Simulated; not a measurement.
Single-point calculation, with input and output: Al7Cu4

Al7Cu4 (defect cell, 11 atoms in the cell), computed with DFT, PBE, plane waves, PAW, no spin polarisation.

The structure derives from a Materials Project entry. Figures and captions count atoms from 1; the log counts them from 0 in places.

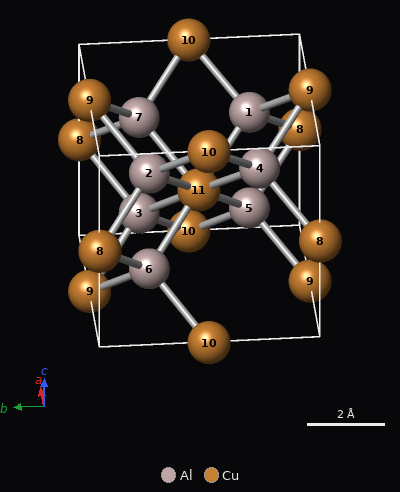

*The input geometry (ball-and-stick view of the cell of the calculation, seen at an oblique angle; atoms are numbered from 1 in the order of the input). An atom can appear more than once, as a periodic image.*

### Input
```yaml
crystal:
  lattice:
    - [0.0, 0.0, -5.782462642]
    - [4.0892560448, 4.0892560448, 0.0]
    - [4.0892560448, -4.0892560448, 0.0]
  atoms:
    - { symbol: Al, position: [0.75, 0.25, 0.75] }
    - { symbol: Al, position: [0.25, 0.75, 0.75] }
    - { symbol: Al, position: [0.75, 0.75, 0.25] }
    - { symbol: Al, position: [0.25, 0.25, 0.75] }
    - { symbol: Al, position: [0.75, 0.25, 0.25] }
    - { symbol: Al, position: [0.25, 0.75, 0.25] }
    - { symbol: Al, position: [0.75, 0.75, 0.75] }
    - { symbol: Cu, position: [-0.0024293994, -0.0024300674, 0.5024300674] }
    - { symbol: Cu, position: [0.5024293994, -0.0024300674, -0.0024300674] }
    - { symbol: Cu, position: [-0.0024293994, 0.5024300674, -0.0024300674] }
    - { symbol: Cu, position: [0.5024293994, 0.5024300674, 0.5024300674] }
basis:
  ecutwfc: 420
  xc_grid: 2
kpoints:
  mp_grid: { grid: [2, 2, 2], shift: [0.0, 0.0, 0.0] }
hamiltonian:
  xc: pbe
scf:
  occupations: { method: gaussian, width: 0.1 }
  eigensolver: { kind: davidson }
output:
  forces: true
  eigenvalues: true
```

Run as:
```bash
dft run input.yaml --threads 4 --pin off --max-ram 10240MiB --backend cpu --events-out ev --progress --plain --runs-dir out
```

### The program's output
```
Engine: dft, aarch64-unknown-linux-gnu
Pseudopotentials: kind: paw
Pseudopotential: Al, paw, valence charge 3, recommended cutoff 420 eV (normal), Al.paw
Pseudopotential: Cu, paw, valence charge 19, recommended cutoff 420 eV (normal), Cu.paw
Functional definition: PBE
  parameter kappa = 0.804
  parameter beta = 0.06672455060314922
  exchange = pbe_x(kappa = kappa, mu = beta*pi^2/3)
  correlation = pbe_c(beta = beta)
Crystal: 11 atoms, lattice volume = 193.389 Å³
Basis set: ecut = 420 eV, 3791 PW (Γ), exchange–correlation on 80×80×80 points (8 copies of the dense FFT grid, shifted against one another)
Bands: 60, of which v1, the nominal top of the filled ones, is band 49 counted from 1 (48 counted from 0)
Symmetry: 8 space group operations
Space group: P-42m (ITA 111), of the structure as read, at distance tolerance 5.8e-5 Å
k-points: 6 of 8
Non-local potential: Al, projectors of the file, l = 0: 2, l = 1: 2, l = 2: 1
Non-local potential: Cu, projectors of the file, l = 0: 3, l = 1: 2, l = 2: 3, l = 3: 1
PAW form: soft (Blöchl's): semilocal exchange-correlation on the pseudo side does not see the compensation charge
PAW one-centre angular grid: Al, 110 points (default); XC on 64 Gauss nodes
PAW one-centre angular grid: Cu, 590 points (default); XC on 64 Gauss nodes
Initial density: superposition of atomic densities (neutral atoms: chi_scale 0, normalization atom), corrected by the library's trained network
Initial wavefunctions: pseudopotential atomic-orbital guess
Functional: x = pbe(κ = 0.804, μ = 0.2195149727645171), c = pbe(β = 0.06672455060314922)
SCF iter   1: F=—  HF=-30263.162006 eV  |F-HF|=—  |Δ(HF+E_count)|=         —  Δρ=2.50e-3  dr2=2.15e-2  ethr=1.77e-3  ⟨swp⟩=10.0  Hψ=1825  notcnv=0
preconditioner: auto → Resta (q_TF=auto, 2.432 Å⁻¹)  ε∞=11.1  [insulator: Δε(μ)=0.142 eV  Ē_g=6.765 eV  σ=0.100 eV  W_gap=0.58  n_scr=56 (ndim 8)  ℏωp=21.5 eV  f_vac=0.002  D(μ)=5.18/eV (n_scr^D=32)  ε∞_Penn≈11.1]
SCF iter   2: F=—  HF=-30263.164282 eV  |F-HF|=—  |Δ(HF+E_count)|=   2.28e-3  Δρ=1.54e-3  dr2=8.99e-3  ethr=2.22e-5  ⟨swp⟩=5.0  Hψ=948  notcnv=0
SCF iter   3: F=—  HF=-30263.163101 eV  |F-HF|=—  |Δ(HF+E_count)|=   1.18e-3  Δρ=1.46e-3  dr2=2.29e-3  ethr=9.27e-6  ⟨swp⟩=4.0  Hψ=811  notcnv=0
automatic band count: iteration 3 solves 57 bands in place of 60: the levels show a gap, and the empty bands left out lie too high to hold charge; the band table lists the bands solved (type scf.n_extra_bands for more)
iter 4 solved again at ethr=7.20e-8 eV; its pass at ethr=2.36e-6 eV (dr2=6.99e-5 eV) is discarded
SCF iter   4: F=—  HF=-30263.162529 eV  |F-HF|=—  |Δ(HF+E_count)|=   5.72e-4  Δρ=1.94e-4  dr2=5.77e-5  ethr=7.20e-8  ⟨swp⟩=4.0  Hψ=1597  notcnv=0
eigensolver tolerance schedule: the retry pair's looser diagonalisation over-reported the residual by 0.21 of it (diagonalisation noise at 0.22 of the residual, at the tolerance the schedule requests for it); recorded, not acted on — ethr = c·dr2/N_el stays at c = 1.0e-1
SCF iter   5: F=—  HF=-30263.163030 eV  |F-HF|=—  |Δ(HF+E_count)|=   5.01e-4  Δρ=9.41e-5  dr2=1.33e-5  ethr=5.95e-8  ⟨swp⟩=4.0  Hψ=809  notcnv=0
SCF iter   6: F=—  HF=-30263.163031 eV  |F-HF|=—  |Δ(HF+E_count)|=   6.21e-7  Δρ=1.82e-5  dr2=1.01e-6  ethr=1.37e-8  ⟨swp⟩=3.5  Hψ=767  notcnv=0
SCF iter   7: F=—  HF=-30263.163031 eV  |F-HF|=—  |Δ(HF+E_count)|=   4.63e-7  Δρ=8.28e-6  dr2=1.43e-7  ethr=1.04e-9  ⟨swp⟩=4.0  Hψ=823  notcnv=0
SCF iter   8: F=-30263.163031 eV  HF=-30263.163031 eV  |F-HF|=4.98e-10  |Δ(HF+E_count)|=   6.37e-9  Δρ=1.42e-6  dr2=8.10e-9  ethr=1.48e-10  ⟨swp⟩=3.5  Hψ=685  notcnv=0
SCF 1 converged in 8 iterations: F = -30263.163031 eV  dr2 = 8.10e-9
  Residual-converged pass: ⟨swp⟩=3.0  Hψ=890  notcnv=0  max |occ|·‖R‖ = 6.4e-6 eV (tolerance 6.7e-6 eV)  dr2=7.45e-9  dr2_onsite=3.51e-9  max |Δocc| = 1.6e-9
  greatest PAW one-centre occupation: 1.000 electrons in one spin orbital (limit 2), on the Cu atom at site 10 (counted from 0), in its partial waves of l = 0
SCF converged after 8 iterations
Free energy (F): -30263.163031 eV
Harris-Foulkes:  -30263.163031 eV  (|F-HF|=4.98e-10)
Internal energy: -30263.134997 eV  (E = F + TS)
E sigma→0 (E₀):  -30263.149014 eV
Entropy (-TS):   -0.028034 eV (-2.549 meV/atom)
Fermi energy:    8.434924 eV
--- Per-component energies (eV) ---
  E_band       = -2076.775750
  E_kinetic    = 1354.772280
  E_local      = -23906.738218  (includes V_loc(G=0)·N_el)
  E_nonlocal   = 1601.889826
  E_hartree    = 10664.375133
  E_xc         = -635.899440
  E_vxc        = -664.380508  (∫ρ·V_xc dr)
  E_paw        = -9899.636752  (= ΣΔE_a)
  E_vpaw       = -1791.077097  (= ΣTr[D̂ρ^β])
  E_aug_tail   = 0.000989  (compensation charges beyond the density's cutoff)
  E_ewald      = -9441.898814
  E_smearing   = -0.028034  (= −TS)
  E_closure    = -0.000000  (closes the sum)
  Σ components = -30263.163031   (vs F -30263.163031, Δ=0.00e0)
--- Forces (eV/Å), atoms counted from 1 ---
  atom   1  Al    -0.00000000    -0.00000000     0.00000000
  atom   2  Al     0.00000000     0.00000000    -0.00000000
  atom   3  Al    -0.00000000     0.00000000    -0.00000000
  atom   4  Al    -0.00000000     0.00000000     0.00000000
  atom   5  Al    -0.00000000     0.00000000     0.00000000
  atom   6  Al    -0.00000000    -0.00000000    -0.00000000
  atom   7  Al    -0.00000000     0.00000000     0.00000000
  atom   8  Cu     0.00000000    -0.02357955     0.01634112
  atom   9  Cu    -0.02357955     0.00000000    -0.01634112
  atom  10  Cu     0.00000000     0.02357955     0.01634112
  atom  11  Cu     0.02357955     0.00000000    -0.01634112
  max |Σ_I F_I| component: 3.47e-18 eV/Å
--- Band table (eV; the first three rows and the last of 6) ---
  k-point 0: bands = ["-105.4358", "-105.4358", "-105.4358", "-105.4358", "-62.8295", "-62.8295", "-62.8294", "-62.8294", "-62.8294", "-62.8294", "-62.8294", "-62.8294", "-62.6988", "-62.6987", "-62.6987", "-62.6987", "-1.6291", "2.0794", "2.0802", "2.6953", "2.6953", "2.6955", "2.7837", "3.2574", "3.2577", "3.9148", "3.9149", "3.9149", "4.3297", "4.3297", "4.3298", "4.4447", "4.4447", "4.4448", "4.4634", "4.4635", "4.6118", "4.6118", "4.6118", "4.7710", "4.7710", "4.7713", "4.8661", "6.1837", "6.1839", "6.1839", "7.4647", "7.4648", "7.4648", "8.5918", "8.5927", "10.0279", "10.0285", "10.0285", "10.1866", "11.5821", "11.5821"]
  k-point 1: bands = ["-105.4358", "-105.4358", "-105.4358", "-105.4358", "-62.8294", "-62.8294", "-62.8294", "-62.8294", "-62.8294", "-62.8294", "-62.8294", "-62.8294", "-62.6988", "-62.6988", "-62.6987", "-62.6987", "-0.8158", "-0.2400", "2.5549", "2.7777", "2.8465", "3.2950", "3.2951", "3.3502", "3.5956", "3.7124", "3.7124", "3.9996", "3.9997", "4.2101", "4.2822", "4.2823", "4.2845", "4.4344", "4.4662", "4.4663", "4.5045", "4.5471", "4.6904", "4.6904", "4.7425", "4.7660", "5.2203", "5.7386", "6.1109", "6.1110", "7.7631", "7.7639", "7.9788", "8.3261", "8.9411", "8.9414", "9.3635", "10.6128", "10.8041", "11.4629", "12.2288"]
  k-point 2: bands = ["-105.4357", "-105.4357", "-105.4357", "-105.4357", "-62.8294", "-62.8294", "-62.8294", "-62.8294", "-62.8294", "-62.8294", "-62.8294", "-62.8294", "-62.6988", "-62.6988", "-62.6987", "-62.6987", "0.1156", "0.3376", "0.3376", "1.3492", "3.0566", "3.2132", "3.2132", "3.7995", "3.7995", "3.8257", "4.0869", "4.1132", "4.1647", "4.2312", "4.2312", "4.2752", "4.3400", "4.4247", "4.4333", "4.4333", "4.4564", "4.4625", "4.5980", "4.5980", "5.4569", "5.4569", "5.4702", "5.7144", "5.8228", "5.8228", "7.0005", "7.1698", "8.4547", "8.9225", "9.2620", "9.2620", "10.9147", "10.9147", "10.9164", "11.6300", "12.4875"]
  k-point 5: bands = ["-105.4358", "-105.4358", "-105.4358", "-105.4358", "-62.8295", "-62.8295", "-62.8295", "-62.8294", "-62.8294", "-62.8294", "-62.8294", "-62.8294", "-62.6988", "-62.6987", "-62.6987", "-62.6987", "0.8990", "0.8990", "0.8990", "1.0732", "1.9409", "1.9409", "1.9410", "3.9311", "3.9312", "3.9312", "4.0705", "4.0705", "4.1939", "4.1939", "4.1939", "4.4430", "4.4431", "4.4431", "4.4562", "4.4562", "4.4659", "4.5420", "4.5420", "4.5421", "4.6531", "4.6531", "4.6532", "4.7121", "8.7370", "8.7377", "8.7377", "9.1089", "9.1098", "9.7041", "9.7041", "9.7048", "11.0550", "11.0554", "11.0554", "11.7495", "11.7503"]
```

### Key numbers

- outcome: converged
- electrons treated: 97
- free energy: −30263.1630 eV
- Fermi energy: 8.435 eV
- gap on the k-point mesh: none (metallic)
- largest force (length of the vector): 0.029 eV/Å
- hardware: 4 threads of Arm Neoverse V2, 24 GiB of memory available, shared host
- wall time: 2 s (CPU time 7.2 s)
- peak memory: 0.55 GiB

Settings chosen away from the usual ones: kpoints.mp_grid.grid set to [2, 2, 2] (from [5, 5, 5]); scf.eigensolver.kind set to davidson. These settings are looser than, or depart from, a standard set-up, so the numbers are not reference values for this system.
